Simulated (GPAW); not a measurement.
# The band structure of Bi₂Te₃

Tellurobismuthite (Bi₂Te₃), trigonal, space group R3̄m (No. 166); a = 4.386 Å and c = 30.497 Å. These bands were computed with LDA in GPAW (a plane-wave cutoff of 450 eV). Dots are the computed points. Zero is the top of the valence band.

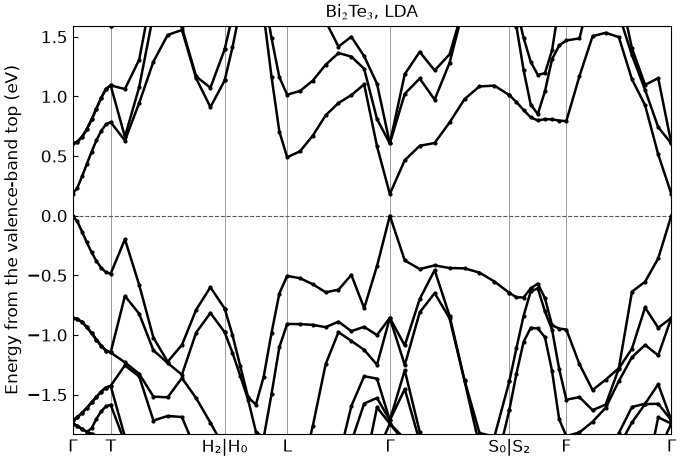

## Exercises

1. Where on the path is the highest filled state?
2. Where is the bottom of the conduction band?
3. Is the gap on this path direct, and how large is it?

## Answers

1. At Γ.
2. At Γ.
3. Direct, 0.18 eV.

No spin–orbit coupling is included, which for Bi and Te changes the bands noticeably.

Wall times in the study that this comes from, which may hold more runs than are used here (GPAW, LDA, Bi2Te3, 5 atoms, cutoff 450 eV), all on 8 MPI ranks of Intel Xeon Platinum 8488C (Sapphire Rapids), shared host:

| run | k-mesh | wall time |
| --- | --- | --- |
| SCF | 6×6×6 | 29 s |
| bands | – | 29 s |

Each time is that of one step. Some steps read the files of earlier runs, which need not all be listed here.
